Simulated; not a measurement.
# BI₃: field-gradient calculation

- system: BI₃ (P6₃/m, 8 atoms in the cell)
- method: DFT, PBE, plane waves, PAW, no spin polarisation

The structure derives from an entry of the Crystallography Open Database. Figures and captions count atoms from 1; the log counts them from 0 in places.

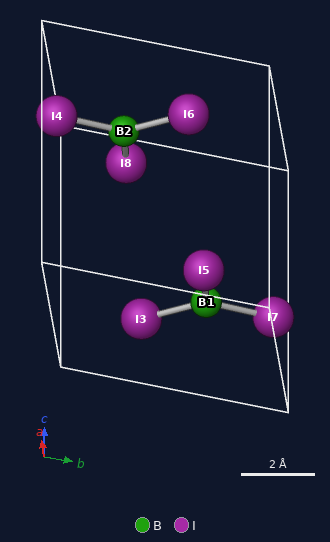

**Figure 1.** The input geometry (ball-and-stick view of the cell of the calculation, seen at an oblique angle; atoms are numbered from 1 in the order of the input). Near neighbours in the crystal (not all of them lie inside the picture): B has 3 I at 2.11 Å; I has 1 B at 2.11 Å.

**Input**
```yaml
crystal:
  lattice:
    - [6.9909013011, 0.0, 0.0]
    - [-3.4954506505, 6.0542981221, 0.0]
    - [0.0, 0.0, 7.3642]
  atoms:
    - { symbol: B, position: [0.3333333333, 0.6666666667, 0.25] }
    - { symbol: B, position: [0.6666666667, 0.3333333333, 0.75] }
    - { symbol: I, position: [0.0393, 0.357, 0.25] }
    - { symbol: I, position: [0.6823, 0.0393, 0.75] }
    - { symbol: I, position: [0.643, 0.6823, 0.25] }
    - { symbol: I, position: [0.9607, 0.643, 0.75] }
    - { symbol: I, position: [0.3177, 0.9607, 0.25] }
    - { symbol: I, position: [0.357, 0.3177, 0.75] }
kpoints:
  mp_grid: { grid: [5, 5, 4] }
scf:
  occupations: { method: fermi_dirac, width: 0.02 }
  mixing: { algorithm: broyden, beta: 0.2, ndim: 16 }
hamiltonian:
  xc: pbe
  pseudopotentials: { kind: paw }
output:
  forces: true
  stress: true
  populations: true
  efg:
    quadrupole_moments_barn: { B: 0.04059, I: -0.68822 }
    contact_densities: true
```

Machine: 4 threads of Intel Xeon (Sapphire Rapids), 64 GiB of memory available, shared host.

Run as:
```bash
dft run input.yaml --threads 4 --pin off --max-ram 8192MiB --backend cpu --events-out ev --progress --plain --runs-dir out
```

**What the program printed**
```
I: output.efg is read without spin–orbit coupling, which moves field gradients at and beside such atoms by some per cent and up to a factor of two; PAW files take it under magnetization.noncollinear and magnetization.spin_orbit
Engine: dft, x86_64-unknown-linux-gnu
Pseudopotentials: kind: paw
Pseudopotential: B, paw, valence charge 3, recommended cutoff 420 eV (normal), B.paw
Pseudopotential: I, paw, valence charge 17, recommended cutoff 420 eV (normal), I.paw
Functional definition: PBE
  parameter kappa = 0.804
  parameter beta = 0.06672455060314922
  exchange = pbe_x(kappa = kappa, mu = beta*pi^2/3)
  correlation = pbe_c(beta = beta)
Crystal: 8 atoms, lattice volume = 311.690 Å³
Basis set: ecut = 420 eV, 6067 PW (Γ), exchange–correlation on 96×96×100 points (8 copies of the dense FFT grid, shifted against one another)
Bands: 65, of which v1, the nominal top of the filled ones, is band 54 counted from 1 (53 counted from 0)
Symmetry: 12 space group operations
Space group: P63/m (ITA 176), of the structure as read, at distance tolerance 6.8e-5 Å
k-points: 15 of 100
Non-local potential: B, projectors of the file, l = 0: 2, l = 1: 2, l = 2: 1
Non-local potential: I, projectors of the file, l = 0: 2, l = 1: 2, l = 2: 2, l = 3: 2
PAW form: soft (Blöchl's): semilocal exchange-correlation on the pseudo side does not see the compensation charge
PAW one-centre angular grid: B, 110 points (default); XC on 64 Gauss nodes
PAW one-centre angular grid: I, 590 points (default); XC on 64 Gauss nodes
Initial density: superposition of atomic densities (neutral atoms: chi_scale 0, normalization atom), corrected by the library's trained network
Initial wavefunctions: pseudopotential atomic-orbital guess
Functional: x = pbe(κ = 0.804, μ = 0.2195149727645171), c = pbe(β = 0.06672455060314922)
SCF iter   1: F=—  HF=-45389.581872 eV  |F-HF|=—  |Δ(HF+E_count)|=         —  Δρ=1.14e-3  dr2=4.90e-3  ethr=1.77e-3  ⟨swp⟩=8.3  Hψ=4193  notcnv=0  defer=8
preconditioner: auto → Resta (q_TF=auto, 2.287 Å⁻¹)  ε∞=3.2  [insulator: Δε(μ)=2.567 eV  Ē_g=9.849 eV  σ=0.020 eV  W_gap=1.00  n_scr=70 (ndim 16)  ℏωp=14.6 eV  f_vac=0.120  D(μ)=0.00/eV (n_scr^D=0)  ε∞_Penn≈3.2]
SCF iter   2: F=—  HF=-45389.581431 eV  |F-HF|=—  |Δ(HF+E_count)|=   4.42e-4  Δρ=8.23e-4  dr2=1.92e-3  ethr=4.54e-6  ⟨swp⟩=2.9  Hψ=2048  notcnv=0  defer=94  κ⁻¹=1.0e0(r=1)
SCF iter   3: F=—  HF=-45389.582031 eV  |F-HF|=—  |Δ(HF+E_count)|=   6.00e-4  Δρ=6.78e-4  dr2=1.32e-3  ethr=1.78e-6  ⟨swp⟩=1.0  Hψ=881  notcnv=0  defer=94  κ⁻¹=2.0e-2(r=2)
SCF iter   4: F=—  HF=-45389.582945 eV  |F-HF|=—  |Δ(HF+E_count)|=   9.14e-4  Δρ=1.33e-4  dr2=7.19e-5  ethr=1.22e-6  ⟨swp⟩=2.0  Hψ=1293  notcnv=0  defer=94  κ⁻¹=1.0e-4(r=3)
SCF iter   5: F=—  HF=-45389.582892 eV  |F-HF|=—  |Δ(HF+E_count)|=   5.28e-5  Δρ=5.66e-5  dr2=1.45e-5  ethr=6.65e-8  ⟨swp⟩=3.0  Hψ=1910  notcnv=0  defer=94  κ⁻¹=3.2e-5(r=4)
SCF iter   6: F=—  HF=-45389.582907 eV  |F-HF|=—  |Δ(HF+E_count)|=   1.49e-5  Δρ=5.03e-5  dr2=1.05e-5  ethr=1.34e-8  ⟨swp⟩=3.0  Hψ=1691  notcnv=0  defer=94  κ⁻¹=3.1e-5(r=5)
SCF iter   7: F=—  HF=-45389.582913 eV  |F-HF|=—  |Δ(HF+E_count)|=   5.51e-6  Δρ=1.97e-5  dr2=2.42e-6  ethr=9.75e-9  ⟨swp⟩=2.0  Hψ=1217  notcnv=0  defer=94  κ⁻¹=4.1e-6(r=6)
SCF iter   8: F=—  HF=-45389.582913 eV  |F-HF|=—  |Δ(HF+E_count)|=   5.71e-7  Δρ=1.33e-5  dr2=1.05e-6  ethr=2.25e-9  ⟨swp⟩=2.0  Hψ=1034  notcnv=0  defer=94  κ⁻¹=2.2e-6(r=7)
SCF iter   9: F=—  HF=-45389.582913 eV  |F-HF|=—  |Δ(HF+E_count)|=   1.15e-7  Δρ=6.39e-6  dr2=1.06e-7  ethr=9.74e-10  ⟨swp⟩=2.0  Hψ=1054  notcnv=0  defer=94  κ⁻¹=4.1e-7(r=8)
SCF iter  10: F=-45389.582913 eV  HF=-45389.582913 eV  |F-HF|=9.68e-9  |Δ(HF+E_count)|=   1.16e-7  Δρ=1.85e-6  dr2=6.04e-9  ethr=9.26e-11  ⟨swp⟩=14.3  Hψ=4526  notcnv=0
SCF 1 converged in 10 iterations: F = -45389.582913 eV  dr2 = 6.04e-9
  greatest PAW one-centre occupation: 0.999 electrons in one spin orbital (limit 2), on the I atom at site 5 (counted from 0), in its partial waves of l = 2
```

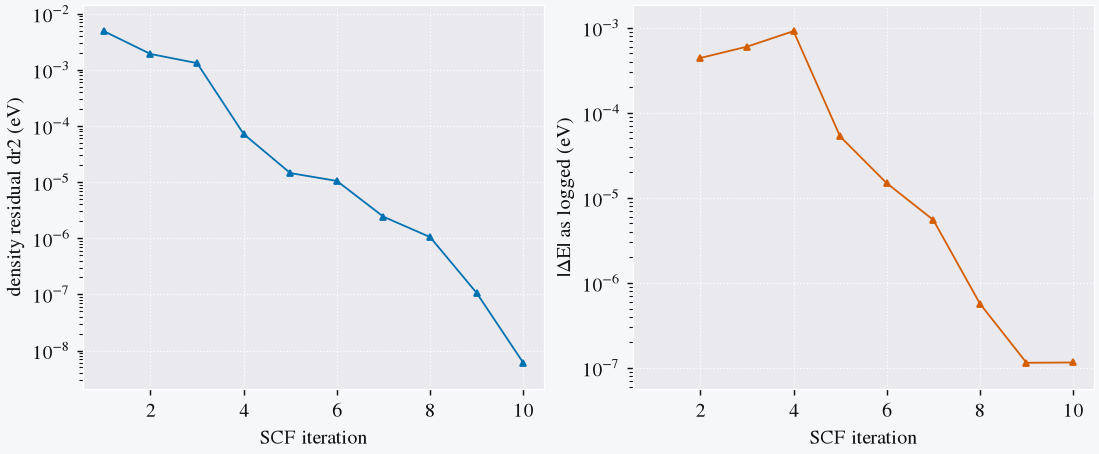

**Figure 2.** Convergence of the self-consistent field: density residual dr2 and size of the energy change against the SCF iteration. The residual falls at every step.

```
SCF converged after 10 iterations
Stability not checked: this state was not tested for a lower state beside it, because the mixer in use, unlike msr1, does not test its closes by its own steps (another_mixer; see scf.mixing.algorithm and scf.lower_state_search)
Free energy (F): -45389.582913 eV
Harris-Foulkes:  -45389.582913 eV  (|F-HF|=9.68e-9)
Internal energy: -45389.582913 eV  (E = F + TS)
E sigma→0 (E₀):  -45389.582913 eV
Fermi energy:    4.646647 eV
--- Per-component energies (eV) ---
  E_band       = -2500.668282
  E_kinetic    = 1219.140417
  E_local      = -13207.062545  (includes V_loc(G=0)·N_el)
  E_nonlocal   = -519.516796
  E_hartree    = 6675.322194
  E_xc         = -826.313936
  E_vxc        = -839.158583  (∫ρ·V_xc dr)
  E_paw        = -29054.794795  (= ΣΔE_a)
  E_vpaw       = -2504.713794  (= ΣTr[D̂ρ^β])
  E_aug_tail   = -0.000068  (compensation charges beyond the density's cutoff)
  E_ewald      = -9676.357384
  E_smearing   = -0.000000  (= −TS)
  E_closure    = -0.000000  (closes the sum)
  Σ components = -45389.582913   (vs F -45389.582913, Δ=0.00e0)
--- Forces (eV/Å), atoms counted from 1 ---
  atom   1  B     -0.00000000     0.00000000     0.00000000
  atom   2  B      0.00000000    -0.00000000    -0.00000000
  atom   3  I     -0.07419341    -0.17634818    -0.00000000
  atom   4  I      0.11562530    -0.15242747    -0.00000000
  atom   5  I      0.18981871     0.02392071    -0.00000000
  atom   6  I      0.07419341     0.17634818     0.00000000
  atom   7  I     -0.11562530     0.15242747     0.00000000
  atom   8  I     -0.18981871    -0.02392071     0.00000000
  max |Σ_I F_I| component: 8.33e-17 eV/Å
--- Stress (GPa, compression-positive) ---
        1.568191      -0.000001      -0.000000
        0.000001       1.568191       0.000000
       -0.000000       0.000000       0.896308
  P = ⅓ Tr σ = 1.3442 GPa (13.442 kbar)
--- PAW observables at the nuclei: V_zz in 10²¹ V/m², potentials from the cell's mean, atoms counted from 1 ---
  atom   1  B  V_zz =    +1.998259   η = 0.0000   by run symmetry: allowed   C_q = +1.9612 MHz
            electrostatic potential = -319.200117 V   contact ρ = 487.151057 e/Å³
  atom   2  B  V_zz =    +1.998259   η = 0.0000   by run symmetry: allowed   C_q = +1.9612 MHz
            electrostatic potential = -319.200117 V   contact ρ = 487.151057 e/Å³
  atom   3  I  V_zz =   +69.302487   η = 0.5080   by run symmetry: allowed   C_q = -1153.2686 MHz
            electrostatic potential = -8884.856512 V   contact ρ = 1603934.708495 e/Å³
  atom   4  I  V_zz =   +69.302487   η = 0.5080   by run symmetry: allowed   C_q = -1153.2686 MHz
            electrostatic potential = -8884.856512 V   contact ρ = 1603934.708490 e/Å³
  atom   5  I  V_zz =   +69.302487   η = 0.5080   by run symmetry: allowed   C_q = -1153.2686 MHz
            electrostatic potential = -8884.856512 V   contact ρ = 1603934.708491 e/Å³
  atom   6  I  V_zz =   +69.302487   η = 0.5080   by run symmetry: allowed   C_q = -1153.2686 MHz
            electrostatic potential = -8884.856512 V   contact ρ = 1603934.708495 e/Å³
  atom   7  I  V_zz =   +69.302487   η = 0.5080   by run symmetry: allowed   C_q = -1153.2686 MHz
            electrostatic potential = -8884.856512 V   contact ρ = 1603934.708490 e/Å³
  atom   8  I  V_zz =   +69.302487   η = 0.5080   by run symmetry: allowed   C_q = -1153.2686 MHz
            electrostatic potential = -8884.856512 V   contact ρ = 1603934.708491 e/Å³
--- Band table (eV; the first three rows and the last of 15) ---
  k-point 0: bands = ["-40.8017", "-40.8016", "-40.7990", "-40.7990", "-40.7990", "-40.7990", "-40.7494", "-40.7492", "-40.7484", "-40.7484", "-40.7483", "-40.7483", "-40.6946", "-40.6946", "-40.6946", "-40.6946", "-40.6919", "-40.6919", "-40.5502", "-40.5502", "-40.5500", "-40.5500", "-40.5500", "-40.5499", "-40.5459", "-40.5458", "-40.5455", "-40.5455", "-40.5455", "-40.5455", "-9.5995", "-9.3396", "-8.2853", "-8.2853", "-8.2633", "-8.2633", "-2.6612", "-2.6307", "-0.2261", "-0.2261", "-0.1199", "-0.1199", "0.0955", "1.8245", "2.1855", "2.3975", "2.3975", "2.4513", "2.4835", "2.4835", "2.8557", "2.8557", "3.0672", "3.0672", "5.9354", "6.0121", "7.6028", "7.8492", "8.7515", "8.7515", "9.0227", "9.0227", "9.2579", "10.3554", "10.9179"]
  k-point 1: bands = ["-40.8017", "-40.8017", "-40.7990", "-40.7990", "-40.7990", "-40.7990", "-40.7494", "-40.7493", "-40.7484", "-40.7484", "-40.7483", "-40.7483", "-40.6946", "-40.6946", "-40.6946", "-40.6946", "-40.6919", "-40.6919", "-40.5502", "-40.5502", "-40.5501", "-40.5501", "-40.5500", "-40.5499", "-40.5459", "-40.5458", "-40.5455", "-40.5455", "-40.5455", "-40.5455", "-9.5634", "-9.3798", "-8.2817", "-8.2817", "-8.2662", "-8.2662", "-2.6615", "-2.6386", "-0.2345", "-0.2345", "-0.1608", "-0.1608", "0.3228", "1.5140", "2.2450", "2.3984", "2.4162", "2.4162", "2.4641", "2.4641", "2.9662", "2.9662", "3.1015", "3.1015", "5.9238", "5.9524", "7.7410", "7.8444", "8.8297", "8.8297", "9.0293", "9.0293", "9.7473", "10.4692", "10.8067"]
  k-point 2: bands = ["-40.8017", "-40.8017", "-40.7990", "-40.7990", "-40.7990", "-40.7990", "-40.7493", "-40.7493", "-40.7483", "-40.7483", "-40.7483", "-40.7483", "-40.6946", "-40.6946", "-40.6946", "-40.6946", "-40.6919", "-40.6919", "-40.5501", "-40.5501", "-40.5501", "-40.5501", "-40.5499", "-40.5499", "-40.5459", "-40.5459", "-40.5455", "-40.5455", "-40.5455", "-40.5455", "-9.4736", "-9.4736", "-8.2736", "-8.2736", "-8.2736", "-8.2736", "-2.6540", "-2.6540", "-0.2216", "-0.2216", "-0.2216", "-0.2216", "0.8920", "0.8920", "2.3077", "2.3077", "2.4421", "2.4421", "2.4421", "2.4421", "3.1048", "3.1048", "3.1048", "3.1048", "5.9250", "5.9250", "7.8335", "7.8335", "8.9970", "8.9970", "8.9970", "8.9970", "10.2820", "10.2820", "10.2820"]
  k-point 14: bands = ["-40.8019", "-40.8019", "-40.7990", "-40.7990", "-40.7988", "-40.7988", "-40.7493", "-40.7493", "-40.7484", "-40.7484", "-40.7483", "-40.7483", "-40.6948", "-40.6948", "-40.6947", "-40.6947", "-40.6917", "-40.6917", "-40.5502", "-40.5502", "-40.5502", "-40.5502", "-40.5499", "-40.5499", "-40.5458", "-40.5458", "-40.5455", "-40.5455", "-40.5455", "-40.5455", "-9.3507", "-9.3507", "-8.4161", "-8.4161", "-8.3406", "-8.3406", "-2.3939", "-2.3939", "-0.1904", "-0.1904", "0.0404", "0.0404", "1.0115", "1.0115", "1.8670", "1.8670", "2.1784", "2.1784", "2.3908", "2.3908", "2.6773", "2.6773", "3.3106", "3.3106", "6.1795", "6.1795", "7.3055", "7.3055", "8.9541", "8.9541", "9.5527", "9.5527", "9.7840", "9.7840", "10.2678"]
--- Löwdin populations: 8 sites ---
  site symbol       q [e]
     0      B      3.3367
     1      B      3.3367
     2      I     16.8298
     3      I     16.8298
     4      I     16.8298
     5      I     16.8298
     6      I     16.8298
     7      I     16.8298
  spilling = 0.003220 (of n_electrons = 108.000000)
```

**File populations.tsv**
```
# site	symbol	l	j	q
# orbitals = lowdin
# n_electrons = 108.000000
# spilling = 0.003220
0	B	0_2S	-	0.990717
0	B	1_2P	-	2.345970
1	B	0_2S	-	0.990717
1	B	1_2P	-	2.345970
2	I	0_5S	-	1.874177
2	I	1_5P	-	4.957867
2	I	2_4D	-	9.997762
3	I	0_5S	-	1.874177
3	I	1_5P	-	4.957867
3	I	2_4D	-	9.997762
4	I	0_5S	-	1.874177
4	I	1_5P	-	4.957867
4	I	2_4D	-	9.997762
5	I	0_5S	-	1.874177
5	I	1_5P	-	4.957867
5	I	2_4D	-	9.997762
6	I	0_5S	-	1.874177
6	I	1_5P	-	4.957867
6	I	2_4D	-	9.997762
7	I	0_5S	-	1.874177
7	I	1_5P	-	4.957867
7	I	2_4D	-	9.997762
```

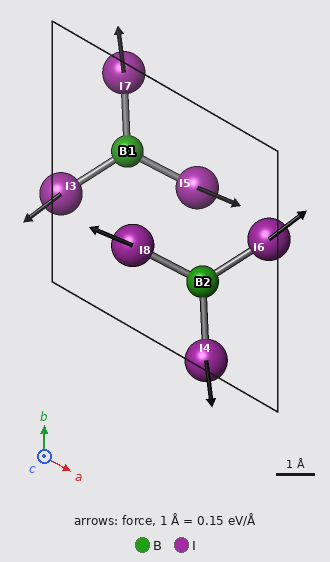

**Figure 3.** Forces on the atoms as black arrows (ball-and-stick view of the cell of the calculation, along the c axis; atoms are numbered from 1 in the order of the input). The largest act on all 6 I atoms (0.19 eV/Å). The geometry is not a stationary point of this energy.

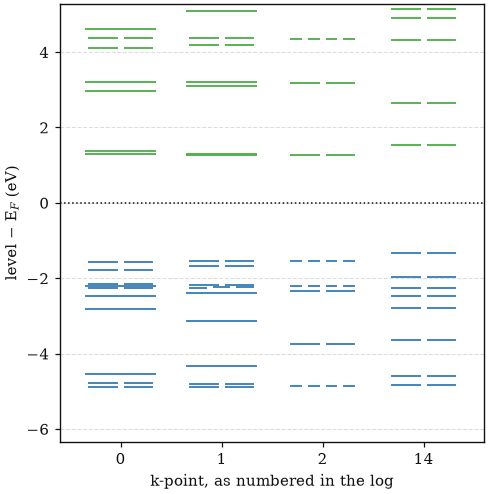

**Figure 4.** Kohn–Sham levels near the Fermi level (dotted) at the few k-points that the log prints; levels within 0.02 eV of each other stand side by side. Among these points the highest filled and lowest empty levels are 2.61 eV apart; the gap on the full mesh, 2.58 eV, has an edge at a point that isn't printed.

**Results in brief**

```csv
quantity,value
outcome,converged
space group (tolerance 0.01 Å),P6₃/m (176)
electrons treated,108
free energy,−45389.5829 eV
Fermi energy,4.647 eV
gap on the k-point mesh,2.58 eV
pressure,1.34 GPa
field gradient V_zz (10²¹ V/m²),"B 2.00, B 2.00, I 69.30, I 69.30, I 69.30, I 69.30, I 69.30, I 69.30"
largest force (length of the vector),0.191 eV/Å
wall time,8.7 s (CPU time 31 s)
peak memory,0.94 GiB
```

Settings chosen away from the usual ones: scf.mixing.algorithm = "broyden", scf.mixing.beta = 0.2, scf.mixing.ndim = 16. The program warns: the field gradients leave out spin–orbit coupling.
